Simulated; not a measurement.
# TiSi2 with a Si vacancy: spectral function in the small cell's zone, part 4 of 4

Wanted: the spectral function A(k,E) of TiSi2 with a Si vacancy along the parent's path.

DFT, PBE, plane-wave PAW, default files, scalar-relativistic.

So far. Step 2 (The host crystal): The DOS rests on a finite mesh, so a small value at the Fermi level is uncertain. At the Fermi level the DOS is 1.35 states/eV a cell, and on the broadened curves Ti 3d holds 73 % of the total there. Step 4 (Effective bands): The largest force component on a free atom is 0.006 eV/Å, so the atoms are at rest for these settings too. At the Fermi level the DOS is 7.33 states/eV a cell, and on the broadened curves Ti 3d holds 73 % of the total there.

## (5) Other settings

This step: DFT, PBE, plane-wave PAW, default files, scalar-relativistic; changed: scf.initial_density.chi_scale = 0.1, hamiltonian.dispersion = "d3bj", basis.ecutwfc = "800 eV".

Some settings are changed to see whether the read-outs move.

Input file input.yaml:

```yaml
crystal:
  lattice:
    - [-1.765105025, -6.759281535, 0.0]
    - [7.0604201, 0.0, 0.0]
    - [3.53021005, 0.0, 7.13034794]
  atoms:
    - { symbol: Ti, position: [0.1999856951, 0.9837212387, 0.1322805517] }
    - { symbol: Ti, position: [0.2031664603, 0.4892301596, 0.1236117266] }
    - { symbol: Ti, position: [0.1999856951, 0.2410017904, 0.6177194483] }
    - { symbol: Ti, position: [0.2031664603, 0.7378418862, 0.6263882734] }
    - { symbol: Ti, position: [0.7941589711, 0.261764987, 0.3737537634] }
    - { symbol: Ti, position: [0.7941589711, 0.7605187504, 0.3762462366] }
    - { symbol: Ti, position: [0.80137823, 0.5203642245, 0.875] }
    - { symbol: Ti, position: [0.7980155732, 0.0046945844, 0.875] }
    - { symbol: Si, position: [0.5018432886, 0.304220612, 0.1151825329] }
    - { symbol: Si, position: [0.5017677575, 0.8312753911, 0.1154979438] }
    - { symbol: Si, position: [0.5018432886, 0.5444031449, 0.6348174671] }
    - { symbol: Si, position: [0.5017677575, 0.0717733349, 0.6345020562] }
    - { symbol: Si, position: [0.4981912433, 0.931758405, 0.3856823675] }
    - { symbol: Si, position: [0.4981912433, 0.4424407725, 0.3643176325] }
    - { symbol: Si, position: [0.4998407185, 0.6873640917, 0.875] }
    - { symbol: Si, position: [0.873560411, 0.1573957569, 0.1195053945] }
    - { symbol: Si, position: [0.8844641406, 0.659851464, 0.1248053594] }
    - { symbol: Si, position: [0.873560411, 0.4019011515, 0.6304946055] }
    - { symbol: Si, position: [0.8844641406, 0.9096568234, 0.6251946406] }
    - { symbol: Si, position: [0.1150061949, 0.0927030482, 0.3724267345] }
    - { symbol: Si, position: [0.1150061949, 0.5901297826, 0.3775732655] }
    - { symbol: Si, position: [0.1282745321, 0.3370520135, 0.875] }
    - { symbol: Si, position: [0.1288322613, 0.8515939966, 0.875] }
kpoints:
  mp_grid: { grid: [4, 6, 6] }
scf:
  occupations: { method: fermi_dirac, width: 0.05 }
  n_extra_bands: 24
  initial_density: { chi_scale: 0.1 }
hamiltonian:
  xc: pbe
  pseudopotentials: { kind: paw }
  dispersion: d3bj
output:
  forces: true
  stress: true
  eigenstates:
    kpoints:
      - [0.0, 0.0, 0.0]
      - [-0.25, 0.0, 0.0]
      - [-0.5, 0.0, 0.0]
      - [0.441762, 0.232952, 0.116476]
      - [0.383524, 0.465904, 0.232952]
      - [0.325286, -0.301144, 0.349428]
      # [... 6 more points ...]
      - [0.0, 0.0, -0.25]
      - [-0.267048, 0.068192, -0.465904]
    e_range: [-9.0, 4.0]
    unfold: { supercell_matrix: [[0, -1, 0], [2, 2, 0], [1, 1, 2]] }
basis:
  ecutwfc: "800 eV"
```

Launch:

```console
dft run input.yaml --threads 2 --pin off --max-ram 6144MiB --backend cpu --events-out ev --progress --plain --runs-dir out
```

Numbers of over 12 decimals in the logs are rounded to 6 here.

The log of the run:

```text
[...]
Crystal: 23 atoms, lattice volume = 340.284 Å³
Basis set: ecut = 800 eV, 17463 PW (Γ), exchange–correlation on 144×144×150 points (8 copies of the dense FFT grid, shifted against one another)
Bands: 102, of which v1, the nominal top of the filled ones, is band 78 counted from 1 (77 counted from 0)
Symmetry: 2 space group operations
[...]
k-points: 47 of 144 (time reversal used)
[...]
SCF iter   1: F=—  HF=-29560.933457 eV  |F-HF|=—  |Δ(HF+E_count)|=         —  Δρ=3.47e-2  dr2=1.13e1  ethr=3.10e-3  ⟨swp⟩=6.6  Hψ=21404  notcnv=0  defer=33
[...]
SCF iter   9: F=-29558.579602 eV  HF=-29558.579602 eV  |F-HF|=1.24e-8  |Δ(HF+E_count)|=   2.51e-8  Δρ=2.78e-6  dr2=2.60e-8  ethr=6.41e-11  ⟨swp⟩=15.9  Hψ=23978  notcnv=0
SCF 1 converged in 9 iterations: F = -29558.579602 eV  dr2 = 2.60e-8
[...]
SCF converged after 9 iterations
Free energy (F): -29558.579602 eV
[...]
Internal energy: -29558.518648 eV  (E = F + TS)
E sigma→0 (E₀):  -29558.549125 eV
Entropy (-TS):   -0.060954 eV (-2.650 meV/atom)
Fermi energy:    12.052204 eV
[...]
--- Forces (eV/Å), atoms counted from 1 ---
  atom   1  Ti    -0.00142312    -0.01590246     0.00174183
  atom   2  Ti    -0.00035944    -0.01035065     0.00833593
  atom   3  Ti    -0.00142312    -0.01590246    -0.00174183
  atom   4  Ti    -0.00035944    -0.01035065    -0.00833593
  atom   5  Ti    -0.00026530     0.00401094    -0.00041389
  atom   6  Ti    -0.00026530     0.00401094     0.00041389
  atom   7  Ti    -0.00213160     0.01634894     0.00000000
  atom   8  Ti     0.00456877     0.02278076     0.00000000
  atom   9  Si    -0.00328576    -0.00255937    -0.00065008
  atom  10  Si     0.00285467    -0.00204542    -0.00145967
  atom  11  Si    -0.00328576    -0.00255937     0.00065008
  atom  12  Si     0.00285467    -0.00204542     0.00145967
  atom  13  Si     0.00002696     0.00514757     0.00110838
  atom  14  Si     0.00002696     0.00514757    -0.00110838
  atom  15  Si    -0.00023487     0.00006689     0.00000000
  atom  16  Si     0.00370730    -0.00056493     0.00361796
  atom  17  Si    -0.00331445    -0.00924888     0.00665487
  atom  18  Si     0.00370730    -0.00056493    -0.00361796
  atom  19  Si    -0.00331445    -0.00924888    -0.00665487
  atom  20  Si     0.00105966     0.01124156    -0.00050034
  atom  21  Si     0.00105966     0.01124156     0.00050034
  atom  22  Si     0.00081692    -0.00084205     0.00000000
  atom  23  Si    -0.00101884     0.00218229     0.00000000
  max |Σ_I F_I| component: 6.46e-6 eV/Å
--- Stress (GPa, compression-positive) ---
       -5.772308       0.111850       0.000000
        0.111850      -6.056127       0.000000
        0.000000       0.000000      -6.004508
  P = ⅓ Tr σ = -5.9443 GPa (-59.443 kbar)
--- Band table (eV; the first three rows and the last of 47) ---
  k-point 0: bands = [... 74 lower, 10.9493, 11.2856, 11.7160, 12.5267, 12.7292, 12.8441, 13.1113, 13.2904, ... 20 higher]
  k-point 1: bands = [... 74 lower, 11.0830, 11.5145, 11.7312, 12.3981, 12.6054, 12.7802, 12.9319, 13.0257, ... 20 higher]
  k-point 2: bands = [... 74 lower, 11.5149, 11.7775, 11.9207, 12.0877, 12.4652, 12.6147, 12.6423, 12.7384, ... 20 higher]
  k-point 46: bands = [... 74 lower, 11.4657, 11.6789, 11.7935, 12.0327, 12.0695, 12.2440, 12.4475, 12.8458, ... 20 higher]
```

The job ended after 6.4 min (2 threads of Arm Neoverse V2, shared host; peak memory 3.2 GiB).

Numbers from this step:

```
free energy             : -29558.5796 eV
energy at zero smearing : -29558.5491 eV
pressure                : -5.944 GPa
```

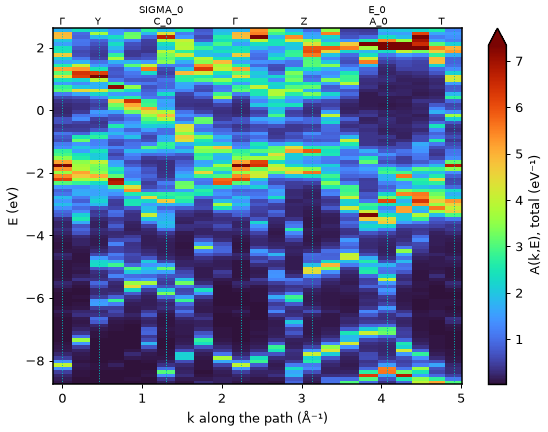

A(k,E), total over k along the path and E. Zero: Fermi level.

Peaks of A(k,E) at the labelled points: for each region the eleven nearest the zero at most, each over 6 % of that point's highest, and the highest may be left out; weight and spread sum the levels within three half widths or 0.3 eV, so near peaks share levels. Peaks of the spectral function, the first 40 of 86 rows:

| point | weight on | E (eV) | A (1/eV) | weight near the peak | rms spread of levels (eV) |
| --- | --- | --- | --- | --- | --- |
| Γ | total | -2.16 | 6.46 | 2.271 | 0.086 |
| Γ | total | -1.74 | 9.912 | 3.571 | 0.126 |
| Γ | total | -1.5 | 3.658 | 3.308 | 0.162 |
| Γ | total | -1.36 | 3.149 | 1.22 | 0.127 |
| Γ | total | -0.76 | 1.166 | 0.227 | 0 |
| Γ | total | -0.34 | 0.894 | 0.179 | 0 |
| Γ | total | 0.68 | 4.143 | 1.035 | 0.051 |
| Γ | total | 1.06 | 4.665 | 2.281 | 0.138 |
| Γ | total | 1.3 | 5.199 | 2.349 | 0.136 |
| Γ | total | 1.78 | 4.646 | 1.515 | 0.106 |
| Γ | total | 1.98 | 2.387 | 1.572 | 0.127 |
| Y | total | -2.36 | 2.455 | 1.547 | 0.152 |
| Y | total | -2.14 | 5.397 | 2.556 | 0.16 |
| Y | total | -1.84 | 3.489 | 2.248 | 0.172 |
| Y | total | -1.64 | 4.017 | 2.096 | 0.185 |
| Y | total | -1.34 | 2.91 | 1.497 | 0.181 |
| Y | total | -1.14 | 1.553 | 1.051 | 0.203 |
| Y | total | -0.8 | 3.175 | 0.85 | 0.034 |
| Y | total | -0.1 | 1.866 | 0.418 | 0.011 |
| Y | total | 0.62 | 4.348 | 1.126 | 0.059 |
| Y | total | 1.12 | 10.37 | 3.164 | 0.063 |
| Y | total | 2.46 | 3.759 | 1.209 | 0.087 |
| C_0 | total | -1.22 | 2.86 | 1.233 | 0.12 |
| C_0 | total | -1.06 | 2.881 | 1.394 | 0.144 |
| C_0 | total | -0.84 | 1.704 | 0.841 | 0.12 |
| C_0 | total | -0.44 | 2.673 | 1.929 | 0.126 |
| C_0 | total | -0.28 | 3.872 | 2.401 | 0.142 |
| C_0 | total | -0.16 | 4.993 | 2.401 | 0.142 |
| C_0 | total | 0.24 | 1.945 | 0.936 | 0.188 |
| C_0 | total | 0.54 | 2.469 | 0.943 | 0.16 |
| C_0 | total | 0.92 | 1.156 | 0.322 | 0.105 |
| C_0 | total | 1.56 | 3.714 | 1.29 | 0.078 |
| C_0 | total | 1.72 | 3.665 | 2.015 | 0.133 |
| SIGMA_0 | total | -1.22 | 2.86 | 1.233 | 0.12 |
| SIGMA_0 | total | -1.06 | 2.881 | 1.394 | 0.144 |
| SIGMA_0 | total | -0.84 | 1.704 | 0.841 | 0.12 |
| SIGMA_0 | total | -0.44 | 2.673 | 1.929 | 0.126 |
| SIGMA_0 | total | -0.28 | 3.872 | 2.401 | 0.142 |
| SIGMA_0 | total | -0.16 | 4.993 | 2.401 | 0.142 |
| SIGMA_0 | total | 0.24 | 1.945 | 0.936 | 0.188 |

Levels are drawn here with a half width of 0.08 eV, so heights of A(k,E) don't compare between steps with other widths.

## (6) Results

```json
{
 "least gap of the main run, on its meshes and path": "under 0.05 eV or none",
 "weight of the stored levels near the edges (6 eV each way at most) held by levels of under half a state": "41 %, in 23.6 levels a point",
 "strongest listed peak within 13 eV of the zero, at 1486.7 eV": "2.1 eV binding, led by Si 3p",
 "strongest listed peak within 13 eV of the zero, at 21.2 eV": "1.8 eV binding, mostly Ti 3d",
 "Ti 3d centre of the filled part": "-2.41 eV (3.2 states an atom)"
}
```

In TiSi2 with a Si vacancy, 30 % of the unfolded weight of the stored levels near the edges (6 eV each way at most) lies in levels of weight 0.8 or more, which follow one band of the small cell, and 41 % in levels under 0.5 (counting the strongest levels, 40 or so a point); close or degenerate levels can share a band's weight without a visible splitting, and the cell has no clear gap on its mesh. At 21.2 eV the valence spectrum has its highest listed peak within 10.8 eV at 1.8 eV (Ti 3d). At 1486.7 eV the valence spectrum has its highest listed peaks within 13 eV at 2.1 eV (mixed, Si 3p leading), 4.7 eV (Si 3s), 7.2 eV (Si 3s) and 9.9 eV (Si 3s). The shell named is the one with most of the intensity, cross sections included, not always the one with most states there. In the main run, from 1486.7 eV towards hard X-rays the Si 3s share grows by 21 points, as its cross section falls more slowly with photon energy than those of the shells it gains on. The structure comes from a computed Materials Project entry, not from a measurement. Point labels of the unfolded spectra are those of the small cell's ideal zone; band tables of other cells use their own zones, and a strained cell shifts the points a little. One cell of 23 atoms and one direction of each star were sampled; over many such cells the split levels would merge into broadened bands.

[Logs are printed without paths, hosts, clocks, repeated set-up lines and the standing remarks that a program may print on its own settings, such as how far it seeks lower states.]

[Hosts, paths, dates, database ids (printed as entryN), source tags and the programs' standing remarks are cut or masked in the printed files.]

[Maps of the electrostatic potential energy from the program leave out the sawtooth potential of an applied field or a dipole correction, so their vacuum need not be flat; work functions include it.]
